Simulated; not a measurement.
# Mg₈HO₈ (charge +1): geometry relaxation (part 2 of 2)

Mg₈HO₈ (defect cell, 17 atoms in the cell, total charge +1); DFT PBE, scalar-relativistic, plane waves, PAW, no spin polarisation; cutoff 420 eV, 2×2×2 k-mesh, Gaussian smearing of 0.05 eV. The structure derives from an entry of the Crystallography Open Database. It belongs to a series of runs on one base structure; here: end point A relaxed.

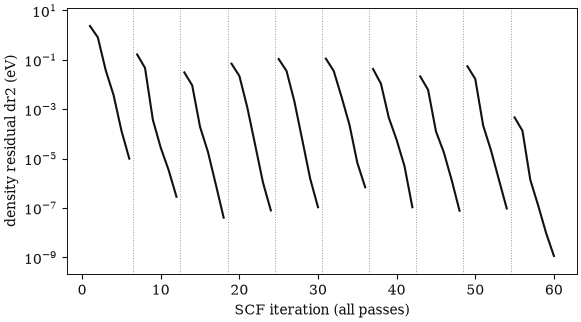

Convergence of the self-consistent field: density residual dr2 against the SCF iteration. The dotted lines part the SCF passes of the relaxation: geometry steps, rejected trials and re-solves on a re-selected basis. The 10 passes take 6 iterations each, 60 in all.

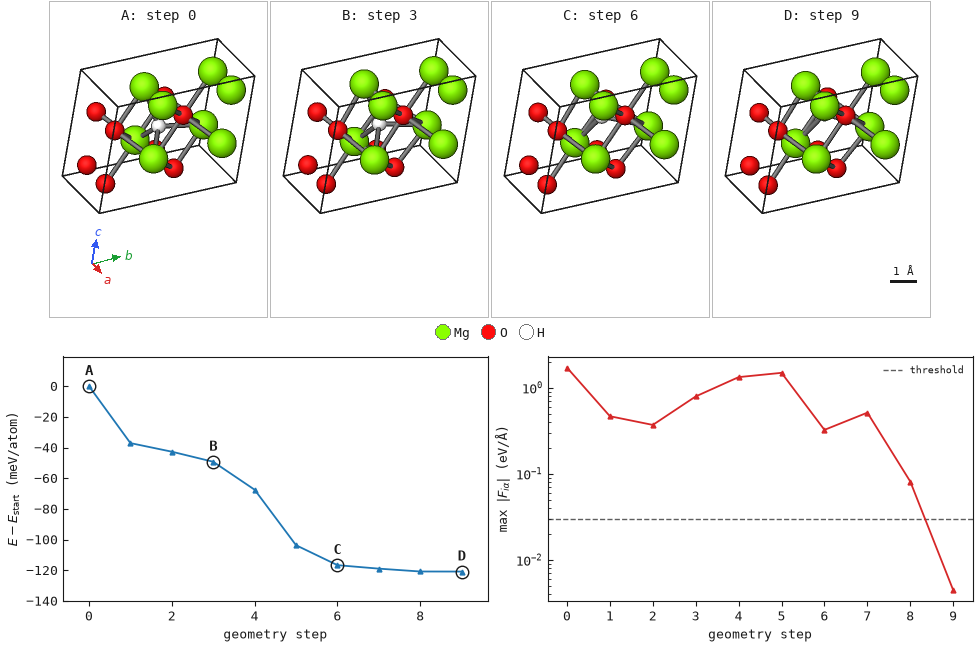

Frames of the relaxation (ball-and-stick view of the cell of the calculation (origin shifted), seen slightly off an axis) above the curves, on which the letters mark them (the first geometry is step 0 here and step 1 in the log).

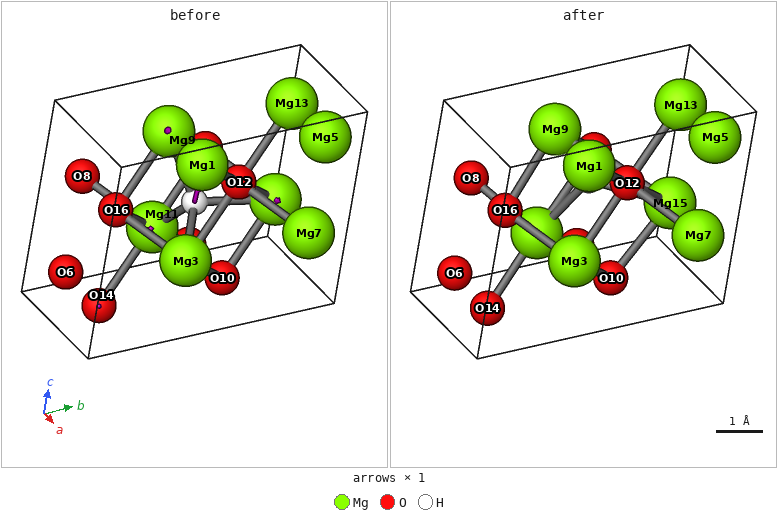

Before (left) and after (right) the relaxation, at one scale (ball-and-stick view of the cell of the calculation (origin shifted), seen slightly off an axis). The pink arrows give the displacements, at true length. The atom that moves furthest is H17 (0.74 Å). By element the largest moves are H 0.74 Å, Mg 0.16 Å, O 0.09 Å. The cell stays as it was. Distances before and after: O4–H17 1.757 → 0.982 Å, Mg3–H17 1.890 → 2.640 Å, O4–Mg11 2.105 → 2.246 Å, Mg11–O14 2.106 → 1.996 Å. New near contacts form: O4–H17 (1.76 → 0.98 Å). Near contacts open: Mg3–H17 (1.89 → 2.64 Å). Among the angles that change: Mg9–O16–Mg11 90.0° → 98.5°, Mg11–H17–Mg15 110.2° → 117.9°, Mg11–O8–Mg15 90.0° → 82.7°. After 9 geometry steps the energy has fallen by 121 meV per atom. The largest force component goes from 1.7 to 0.0045 eV/Å. (Atoms are counted from 1 in the order of the input.)

```
SCF converged after 6 iterations
Free energy (F): -19977.436978 eV
Harris-Foulkes:  -19977.436978 eV  (|F-HF|=8.66e-10)
Internal energy: -19977.436978 eV  (E = F + TS)
E sigma→0 (E₀):  -19977.436978 eV
Fermi energy:    10.426565 eV
--- Per-component energies (eV) ---
  E_band       = -2332.845788
  E_kinetic    = 2052.901374
  E_local      = -12844.486238  (includes V_loc(G=0)·N_el)
  E_nonlocal   = 1142.861917
  E_hartree    = 4449.391144
  E_xc         = -843.549045
  E_vxc        = -1080.962488  (∫ρ·V_xc dr)
  E_paw        = -3601.239489  (= ΣΔE_a)
  E_vpaw       = -501.961647  (= ΣTr[D̂ρ^β])
  E_aug_tail   = 0.018759  (compensation charges beyond the density's cutoff)
  E_ewald      = -10333.335399
  E_smearing   = -0.000000  (= −TS)
  E_closure    = -0.000000  (closes the sum)
  E_deformation_potential = 18.573318  (in the stress; not in F)
  Σ components = -19977.436978   (vs F -19977.436978, Δ=0.00e0)
--- Forces (eV/Å), atoms counted from 1 ---
  atom   1  Mg     0.00085624    -0.00087036     0.00050820
  atom   2  O     -0.00094375     0.00098561     0.00136220
  atom   3  Mg     0.00247634    -0.00247951    -0.00250286
  atom   4  O     -0.00056110     0.00071324    -0.00033512
  atom   5  Mg    -0.00055689    -0.00087996    -0.00075006
  atom   6  O     -0.00136873     0.00095026     0.00070736
  atom   7  Mg     0.00086850     0.00054371    -0.00075502
  atom   8  O     -0.00089103     0.00136677     0.00068432
  atom   9  Mg     0.00055283     0.00375766    -0.00079050
  atom  10  O      0.00121367     0.00115932    -0.00120468
  atom  11  Mg    -0.00385868    -0.00054256    -0.00077910
  atom  12  O     -0.00115121    -0.00116914    -0.00117265
  atom  13  Mg    -0.00001495     0.00004231    -0.00003476
  atom  14  O      0.00174504    -0.00179499    -0.00155004
  atom  15  Mg     0.00065158    -0.00066689     0.00446764
  atom  16  O      0.00092095    -0.00090698     0.00104830
  atom  17  H      0.00006062    -0.00020825     0.00109800
  max |Σ_I F_I| component: 1.21e-6 eV/Å
--- Relaxed structure (10 steps of the walk, 10 accepted, 0 SCFs on fresh bases) ---
  F+E_penalty+E_count = -19977.43697764 eV   max|allowed force component| = 4.468e-3 eV/Å
  atoms:
    - { symbol: Mg, position: [0.008773944224410376, -0.010590213092076141, 0.0010310670915200854] }
    - { symbol: O, position: [0.25927213014016637, 0.24417758473848628, 0.24839676884635659] }
    - { symbol: Mg, position: [0.0030943209171227963, -0.0013916828175469338, 0.4992708446525355] }
    - { symbol: O, position: [0.25822024636713836, 0.2469233735214985, 0.747547645708625] }
    - { symbol: Mg, position: [0.008766869560811352, 0.5003667784619772, 0.001039701890943212] }
    - { symbol: O, position: [0.25927125579159593, 0.7477387027765483, 0.24839619499129528] }
    - { symbol: Mg, position: [0.008766507899423348, 0.5003678687172501, 0.4900707971770281] }
    - { symbol: O, position: [0.25927125617122104, 0.7477384735461435, 0.7448378507881684] }
    - { symbol: Mg, position: [0.5164479927212516, -0.019661539941681627, 0.02247012181155894] }
    - { symbol: O, position: [0.7532942531603348, 0.24727886338393357, 0.251717952872069] }
    - { symbol: Mg, position: [0.5164448531405555, -0.019655215385560393, 0.4809928907998776] }
    - { symbol: O, position: [0.7532908472873157, 0.24727731730715224, 0.7479533711630234] }
    - { symbol: Mg, position: [0.5084853345431597, 0.49681869048043104, -0.002530568395917032] }
    - { symbol: O, position: [0.7680818314459272, 0.7435907774514434, 0.24428825035481205] }
    - { symbol: Mg, position: [0.5164259136543652, 0.521737372461111, 0.48104024468054774] }
    - { symbol: O, position: [0.7532649586664395, 0.7510978512714956, 0.7479415508826771] }
    - { symbol: H, position: [0.4601379843087611, 0.1794761971193935, 0.680325914684877] }
```

**Trajectory as extended XYZ (Å, eV, eV/Å), 6 of the 10 frames kept, from step=1 to step=10**
```
17
Lattice="0.0000 4.2110 4.2110 4.2110 0.0000 4.2110 4.2110 4.2110 0.0000" Properties=species:S:1:pos:R:3:forces:R:3 step=1 energy=-19975.38223
Mg    0.0000    0.0000    0.0000   -0.6437   0.6692  -0.7967
O     2.1055    2.1055    2.1055   -0.0052   0.0043  -0.0007
Mg    2.1055    2.1055    0.0000   -1.2156   1.1822   1.2762
O     4.2110    4.2110    2.1055   -0.6874   0.7018   0.6623
Mg    2.1055    0.0000    2.1055    0.8022   0.7207   0.6483
O     4.2110    2.1055    4.2110    0.0010   0.0032   0.0056
Mg    4.2110    2.1055    2.1055   -0.7235  -0.8052   0.6766
O     6.3165    4.2110    4.2110   -0.0034  -0.0012   0.0049
Mg    0.0000    2.1055    2.1055    1.5877   1.7101  -1.5164
O     2.1055    4.2110    4.2110    0.4570   0.4308  -0.4729
Mg    2.1055    4.2110    2.1055   -1.6403  -1.5217  -1.4146
O     4.2110    6.3165    4.2110   -0.4625  -0.4909  -0.5181
Mg    2.1055    2.1055    4.2110    0.6611  -0.6359  -0.7071
O     4.2110    4.2110    6.3165    0.0038  -0.0047  -0.0025
Mg    4.2110    4.2110    4.2110    1.3168  -1.3529   1.5309
O     6.3165    6.3165    6.3165    0.5845  -0.5730   0.5202
H     3.1923    5.2473    3.0934   -0.0324  -0.0368   0.1038
17
Lattice="0.0000 4.2110 4.2110 4.2110 0.0000 4.2110 4.2110 4.2110 0.0000" Properties=species:S:1:pos:R:3:forces:R:3 step=3 energy=-19976.10850
Mg   -0.0210    0.0203   -0.0168    0.0506  -0.0433  -0.0328
O     2.1116    2.1008    2.1052   -0.0216   0.0214  -0.0127
Mg    2.0631    2.1452    0.0475    0.1167  -0.1119  -0.1163
O     4.1546    4.2696    2.1582   -0.2823   0.2780   0.2870
Mg    2.1215    0.0181    2.1256    0.0499  -0.0076  -0.0370
O     4.2134    2.1052    4.2069    0.0040   0.0095   0.0103
Mg    4.1936    2.0902    2.1243   -0.0002  -0.0587  -0.0219
O     6.3158    4.2076    4.2094   -0.0033   0.0014   0.0038
Mg    0.0653    2.1808    2.0457   -0.0386  -0.0020   0.0422
O     2.1343    4.2355    4.1792   -0.0712  -0.0475   0.0896
Mg    2.0336    4.1490    2.0518    0.0152   0.0505   0.0499
O     4.1825    6.2835    4.1730    0.0147   0.0358   0.0633
Mg    2.1263    2.0840    4.1916   -0.0690   0.0754   0.0503
O     4.2021    4.2213    6.3231    0.0355  -0.0364  -0.0325
Mg    4.2591    4.1601    4.2769   -0.0718   0.0759  -0.0410
O     6.3625    6.2725    6.3521    0.0305  -0.0393   0.0676
H     3.2058    5.2357    3.0717    0.2409  -0.2010  -0.3696
17
Lattice="0.0000 4.2110 4.2110 4.2110 0.0000 4.2110 4.2110 4.2110 0.0000" Properties=species:S:1:pos:R:3:forces:R:3 step=5 energy=-19976.52993
Mg   -0.0297    0.0286   -0.0132    0.1595  -0.1611  -0.1194
O     2.1037    2.1094    2.1018    0.0400  -0.0380   0.0626
Mg    2.0829    2.1259    0.0292    0.2590  -0.2451  -0.2733
O     4.1096    4.3149    2.2010   -1.0305   1.0475   0.9827
Mg    2.1202    0.0261    2.1361    0.1387  -0.1379  -0.1521
O     4.2176    2.1154    4.2150   -0.0640  -0.0455  -0.0529
Mg    4.1850    2.0907    2.1350    0.1350  -0.1445  -0.1509
O     6.3063    4.2039    4.2174    0.0496   0.0647  -0.0550
Mg    0.0662    2.2163    2.0474   -0.1642   0.1361   0.1571
O     2.1187    4.2252    4.1961   -0.2337  -0.1450   0.2629
Mg    1.9996    4.1500    2.0554   -0.1314   0.1603   0.1406
O     4.1917    6.2963    4.1876    0.1458   0.2333   0.2740
Mg    2.1192    2.0908    4.2009   -0.2157   0.2110   0.2119
O     4.1921    4.2316    6.3327   -0.0160   0.0163   0.0189
Mg    4.2506    4.1687    4.3059   -0.1449   0.1572   0.1040
O     6.3592    6.2753    6.3488   -0.2282   0.2175  -0.1098
H     3.3316    5.1103    2.9283    1.3012  -1.3265  -1.3013
17
Lattice="0.0000 4.2110 4.2110 4.2110 0.0000 4.2110 4.2110 4.2110 0.0000" Properties=species:S:1:pos:R:3:forces:R:3 step=6 energy=-19977.14502
Mg   -0.0320    0.0313   -0.0156    0.1194  -0.1244  -0.0786
O     2.0956    2.1174    2.1059    0.0272  -0.0256   0.0673
Mg    2.0950    2.1153    0.0146    0.1862  -0.1759  -0.2075
O     4.1009    4.3232    2.2101   -1.0330   1.0514   0.9753
Mg    2.1232    0.0296    2.1389    0.0881  -0.1298  -0.1201
O     4.2125    2.1219    4.2213   -0.0652  -0.0269  -0.0322
Mg    4.1812    2.0876    2.1383    0.1308  -0.0894  -0.1261
O     6.3006    4.2096    4.2228    0.0274   0.0636  -0.0311
Mg    0.0541    2.2380    2.0576   -0.1583   0.2008   0.1371
O     2.1036    4.2238    4.2127   -0.1688  -0.1068   0.1860
Mg    1.9777    4.1618    2.0639   -0.2044   0.1459   0.1131
O     4.1945    6.3125    4.2060    0.1228   0.1869   0.2101
Mg    2.1043    2.1059    4.2159   -0.1693   0.1622   0.1827
O     4.1832    4.2403    6.3415   -0.0123   0.0127   0.0142
Mg    4.2416    4.1789    4.3271   -0.0973   0.1086   0.1915
O     6.3403    6.2935    6.3442   -0.2402   0.2346  -0.1480
H     3.4479    4.9888    2.8202    1.4468  -1.4876  -1.3333
17
Lattice="0.0000 4.2110 4.2110 4.2110 0.0000 4.2110 4.2110 4.2110 0.0000" Properties=species:S:1:pos:R:3:forces:R:3 step=8 energy=-19977.40466
Mg   -0.0316    0.0319   -0.0177   -0.0239   0.0237   0.0905
O     2.0844    2.1280    2.1169   -0.0139   0.0107   0.0207
Mg    2.1022    2.1102    0.0024    0.0045  -0.0110   0.0057
O     4.1357    4.2860    2.1818    0.5132  -0.5085  -0.5103
Mg    2.1271    0.0328    2.1392   -0.1067   0.0108   0.0149
O     4.1993    2.1289    4.2298   -0.0100   0.0135   0.0282
Mg    4.1779    2.0832    2.1397   -0.0068   0.1134   0.0107
O     6.2946    4.2237    4.2297   -0.0198   0.0056   0.0313
Mg    0.0339    2.2560    2.0743   -0.0578   0.1043   0.0478
O     2.0854    4.2252    4.2335    0.0738   0.0387  -0.0950
Mg    1.9585    4.1803    2.0772   -0.1085   0.0491   0.0384
O     4.1961    6.3338    4.2310   -0.0321  -0.0601  -0.0899
Mg    2.0820    2.1291    4.2368    0.0268  -0.0275  -0.0192
O     4.1737    4.2493    6.3519    0.0099  -0.0090  -0.0101
Mg    4.2309    4.1915    4.3468   -0.0204   0.0206   0.1107
O     6.3095    6.3232    6.3366    0.0469  -0.0382   0.0127
H     3.5645    4.8663    2.7155   -0.2752   0.2641   0.3128
17
Lattice="0.0000 4.2110 4.2110 4.2110 0.0000 4.2110 4.2110 4.2110 0.0000" Properties=species:S:1:pos:R:3:forces:R:3 step=10 energy=-19977.43698
Mg   -0.0403    0.0413   -0.0076    0.0009  -0.0009   0.0005
O     2.0742    2.1378    2.1200   -0.0009   0.0010   0.0014
Mg    2.0966    2.1155    0.0072    0.0025  -0.0025  -0.0025
O     4.1877    4.2353    2.1272   -0.0006   0.0007  -0.0003
Mg    2.1114    0.0413    2.1440   -0.0006  -0.0009  -0.0008
O     4.1947    2.1378    4.2405   -0.0014   0.0009   0.0007
Mg    4.1707    2.1006    2.1440    0.0009   0.0005  -0.0008
O     6.2852    4.2283    4.2405   -0.0009   0.0014   0.0007
Mg    0.0118    2.2694    2.0920    0.0006   0.0038  -0.0008
O     2.1013    4.2321    4.2134    0.0012   0.0012  -0.0012
Mg    1.9427    4.2002    2.0920   -0.0039  -0.0005  -0.0008
O     4.1909    6.3217    4.2134   -0.0012  -0.0012  -0.0012
Mg    2.0814    2.1306    4.2333    0.0000   0.0000   0.0000
O     4.1600    4.2631    6.3657    0.0017  -0.0018  -0.0015
Mg    4.2227    4.2003    4.3717    0.0007  -0.0007   0.0045
O     6.3125    6.3216    6.3349    0.0009  -0.0009   0.0010
H     3.6206    4.8025    2.6934    0.0001  -0.0002   0.0011
```

The run was set up as follows.

**Input**
```yaml
crystal:
  lattice:
    - [0.0, 4.211, 4.211]
    - [4.211, 0.0, 4.211]
    - [4.211, 4.211, 0.0]
  atoms:
    - { symbol: Mg, position: [0.0, 0.0, 0.0] }
    - { symbol: O, position: [0.25, 0.25, 0.25] }
    - { symbol: Mg, position: [0.0, 0.0, 0.5] }
    - { symbol: O, position: [0.25, 0.25, 0.75] }
    - { symbol: Mg, position: [0.0, 0.5, 0.0] }
    - { symbol: O, position: [0.25, 0.75, 0.25] }
    - { symbol: Mg, position: [0.0, 0.5, 0.5] }
    - { symbol: O, position: [0.25, 0.75, 0.75] }
    - { symbol: Mg, position: [0.5, 0.0, 0.0] }
    - { symbol: O, position: [0.75, 0.25, 0.25] }
    - { symbol: Mg, position: [0.5, 0.0, 0.5] }
    - { symbol: O, position: [0.75, 0.25, 0.75] }
    - { symbol: Mg, position: [0.5, 0.5, 0.0] }
    - { symbol: O, position: [0.75, 0.75, 0.25] }
    - { symbol: Mg, position: [0.5, 0.5, 0.5] }
    - { symbol: O, position: [0.75, 0.75, 0.75] }
    - { symbol: H, position: [0.6113105, 0.1232912, 0.6347906] }
total_charge: 1
basis:
  ecutwfc: 420.0
kpoints:
  mp_grid: { grid: [2, 2, 2] }
hamiltonian:
  xc: pbe
scf:
  occupations: { method: gaussian, width: 0.05 }
  lower_state_search: "off"
relax:
  f_tol: 0.03
  max_steps: 60
  adjacent_minimum: "off"
```

Launch command:
```bash
dft run input.yaml --threads 1 --pin off --max-ram 3072MiB --backend cpu --events-out ev --progress --plain --runs-dir out
```

**Summary**

- outcome: converged
- electrons treated: 128
- free energy: −19977.4370 eV
- Fermi energy: 10.427 eV
- final volume: 149.34 Å³
- largest force (length of the vector) at the end: 0.005 eV/Å
- hardware: 1 thread of Arm Neoverse N1, 24 GiB of memory available, shared host
- wall time: 70 s
- peak memory: 0.41 GiB

The k-point mesh may be coarse for a cell of this size, so the results may not be converged.
